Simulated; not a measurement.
# BaTe: what the settings do to the optical spectrum, part 2 of 2

How far do the settings move the optical read-outs of BaTe? The cell comes from an older database entry, whose edges can differ from later determinations, mostly by under a per cent.

DFT, PBE, plane-wave PAW, default files, scalar-relativistic, independent-particle optical response without local fields.

So far. Step 4 (Hybrid HSE06): Against “base functional on a coarse mesh, 6×6×6”: ε∞ goes from 6.91 to 5.47 and the least direct gap goes from 1.76 to 2.50 eV, at 120 times that run's time. Step 5 (Functional LDA): ε∞ goes from 6.99 to 7.32, the least direct gap goes from 1.77 to 1.66 eV, the onset goes from 1.77 to 1.66 eV and the main peak goes from 5.15 to 5.17 eV, at about the same cost.

The database entry behind the starting cell differs from later determinations by our own check (about 2.5 % short), so it need not match the best structure at ambient conditions.

In doubt: masses and optical values from hybrid runs of this build are listed as unsure, which bears on optical spectra.

## (6) Functional r2SCAN (continued)

Level of this step: DFT, r2SCAN, plane-wave PAW, default files, scalar-relativistic, independent-particle optical response without local fields.

The runs together. Table of Im ε by photon energy; read off at these points:

| photon energy (eV) | base run | functional r2SCAN |
| --- | --- | --- |
| 1.0 | 0 | 0 |
| 2.0 | 2.54 | 0.122 |
| 3.0 | 4.56 | 3.33 |
| 4.0 | 6.93 | 3.77 |
| 5.0 | 9.27 | 7.09 |
| 5.2 | 9.39 | 7.55 |
| 5.6 | 8.40 | 8.35 |
| 6.0 | 8.38 | 7.57 |
| 7.0 | 4.88 | 6.46 |
| 8.0 | 1.80 | 2.74 |
| 9.0 | 1.49 | 1.89 |
| 10.0 | 0.643 | 1.31 |
| 11.0 | 0.912 | 0.422 |
| 11.2 | 1.59 | 0.430 |
| 12.0 | 0.749 | 1.51 |
| 13.0 | 0.842 | 1.3 |
| 14.0 | 1.03 | 0.858 |
| 15.0 | 1.19 | 1.16 |
| 16.0 | 1.50 | 1.12 |
| 17.0 | 2.50 | 1.49 |
| 17.2 | 2.60 | 1.64 |
| 18.0 | 2.06 | 2.44 |
| 18.3 | 1.000 | 2.55 |
| 19.0 | 0.459 | 1.88 |
| 20.0 | 0.777 | 0.465 |

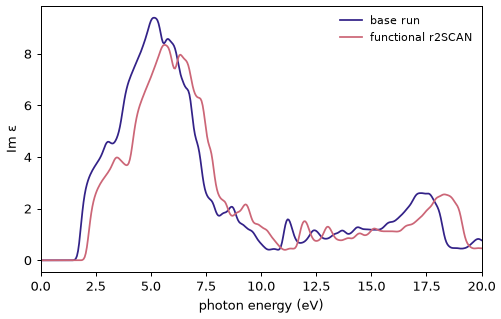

Im ε, plotted against photon energy.

ε∞ goes from 6.99 to 6.04, the least direct gap goes from 1.77 to 2.13 eV, the onset goes from 1.77 to 2.13 eV and the main peak goes from 5.15 to 5.62 eV, at 1.6 times the base run's time.

## (7) Static response with local fields, r2SCAN

Perturbation theory gives the static response with local fields and the functional's kernel, and it needs no empty bands.

This step: DFT, r2SCAN, plane-wave PAW, default files, scalar-relativistic, static field response by perturbation theory with local fields.

Contents of input.yaml:

```yaml
crystal:
  lattice:
    - [0.0, 3.41, 3.41]
    - [3.41, 0.0, 3.41]
    - [3.41, 3.41, 0.0]
  atoms:
    - { symbol: Ba, position: [0.0, 0.0, 0.0] }
    - { symbol: Te, position: [0.5, 0.5, 0.5] }
kpoints:
  mp_grid: { grid: [6, 6, 6] }
scf:
  occupations: { method: fixed }
hamiltonian:
  xc: r2scan
  pseudopotentials: { kind: paw }
dielectric: {}
```

Launch:

```
dft run input.yaml --threads 4 --pin off --max-ram 8192MiB --backend cpu --events-out ev --progress --plain --runs-dir out
```

Numbers of over 12 decimals in the logs are rounded to 6 here.

The log of the run:

```text
[...]
Crystal: 2 atoms, lattice volume = 79.304 Å³
Basis set: ecut = 500 eV, 1989 PW (Γ), exchange–correlation on 144×144×144 points (64 copies of the dense FFT grid, shifted against one another)
Bands: 17, of which v1, the nominal top of the filled ones, is band 13 counted from 1 (12 counted from 0)
[...]
k-points: 30 of 216 (irreducible under 8 space group operations, time reversal used)
[...]
SCF 1 converged in 8 iterations: F = -12963.424170 eV  dr2 = 5.42e-13
[...]
DFPT response loops at Γ: preconditioner auto → none (the input reference at scf.mixing.eps_inf says where Resta's filter doesn't serve); β = 0.50; Broyden in place of MSR1
[...]
Bands: 14, of which v1, the nominal top of the filled ones, is band 13 counted from 1 (12 counted from 0)
k-points: 28 of 216 (irreducible under 12 space group operations)
[...]
SCF 1 converged in 3 iterations: F = -12963.420668 eV  dr2 = 2.33e-8
[...]
SCF converged after 8 iterations
Free energy (F): -12963.424170 eV
[...]
Fermi energy:    7.018252 eV
[...]
ε∞ (high-frequency dielectric tensor):
[...]
solved inside a basis spanned on kpoints, on 6×6×6 k-points, its susceptibility summed on 10×10×10: ε∞ is read to err by 1.7e-2, Z* by 1.7e-2 e (field_mesh: kpoints solves on kpoints); Z* is corrected for what the basis lacks
```

It took 17 s on 4 threads of Intel Xeon 6975P-C (Granite Rapids), shared host; peak memory 1.2 GiB; 60 s of CPU time.

This step gave:

* electronic dielectric constant ε∞, mean over x, y and z (by symmetry where fewer were run): 5.713

ε∞ with local fields:

```
5.71 0.00 0.00
0.00 5.71 0.00
0.00 0.00 5.71
```

Diagonal elements. Born, by row:

| atom | Z*xx (e) | Z*yy (e) | Z*zz (e) |
| --- | --- | --- | --- |
| Ba1 | 2.524 | 2.524 | 2.524 |
| Te2 | -2.524 | -2.524 | -2.524 |

The ε∞ with local fields is isotropic, 5.71.

## (8) Runs side by side

Missteps, static runs and runs along another axis are left out of this table.

Times are for 4 threads of Intel Xeon 6975P-C (Granite Rapids), shared host. Results by setting:

| no. | run | electronic dielectric constant ε∞, mean over x, y and z (by symmetry where fewer were run) | least direct gap on the mesh (eV) | time | memory (GiB) |
| --- | --- | --- | --- | --- | --- |
| 1 | spectrum | 6.988 | 1.769 | 5.9 s | 0.92 |
| 2 | base functional on a coarse mesh, 6×6×6 (k not converged) | 6.906 | 1.763 | 0.98 s | 0.47 |
| 3 | hybrid HSE06 (k not converged) | 5.474 | 2.499 | 2 min | 1.3 |
| 4 | functional LDA | 7.317 | 1.656 | 5.9 s | 0.93 |
| 5 | functional r2SCAN | 6.040 | 2.125 | 9.3 s | 1.1 |

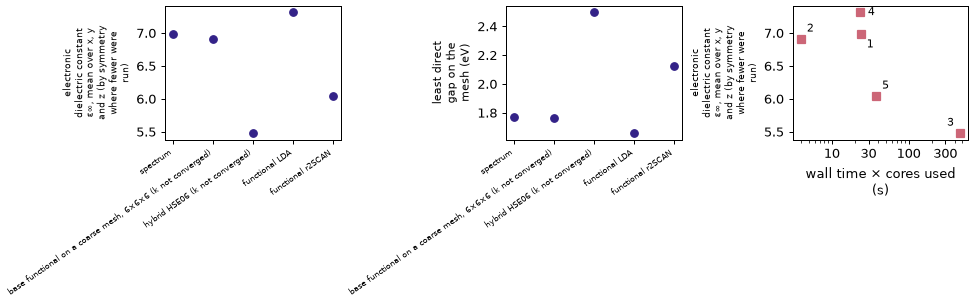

The series as plots; the last panel sets the first result against cost, with the runs numbered as in the table.

## (9) Results

```json
{"electronic dielectric constant ε∞, mean over x, y and z (by symmetry where fewer were run) (independent particles)": "6.99", "absorption onset, first axis (α over 10⁴ cm⁻¹, or the direct gap if that lies higher)": "1.77 eV", "main peak of Im epsilon, first axis": "5.15 eV", "photocurrent from vertical transitions in a film 500 nm thick on a perfect mirror (two passes), AM1.5G, no front reflection, all carriers collected": "20.4 mA/cm²", "electronic dielectric constant ε∞, mean over x, y and z (by symmetry where fewer were run) (static response with local fields, r2SCAN)": "5.71"}
```

What this shows: ε∞ moves most in “hybrid HSE06, against base functional on a coarse mesh, 6×6×6” (-21 %), “functional r2SCAN” (-14 %) and “functional LDA” (+5 %). Lines 0.15 eV wide carry a tail of absorption under the direct gap, past the threshold already at 1.70 eV. Across the runs of step 8 the electronic dielectric constant ε∞, mean over x, y and z (by symmetry where fewer were run) runs from 5.47 (hybrid HSE06 (k not converged)) to 7.32 (functional LDA), while the wall time spans a factor of 120. In the base spectrum excitons and phonon-assisted transitions are missing, and so are local fields; PBE gaps are as a rule too small, which pulls the onset down and ε∞ up. In the base run ε includes the program's bounded estimate of what the bands above those summed add. Spin-orbit coupling is left out although heavy atoms are present.

[Logs are printed without paths, hosts, clocks, repeated set-up lines and the standing remarks that a program may print on its own settings, such as how far it seeks lower states.]

[Hosts, paths, dates, database ids (printed as entryN), source tags and the programs' standing remarks are cut or masked in the printed files.]
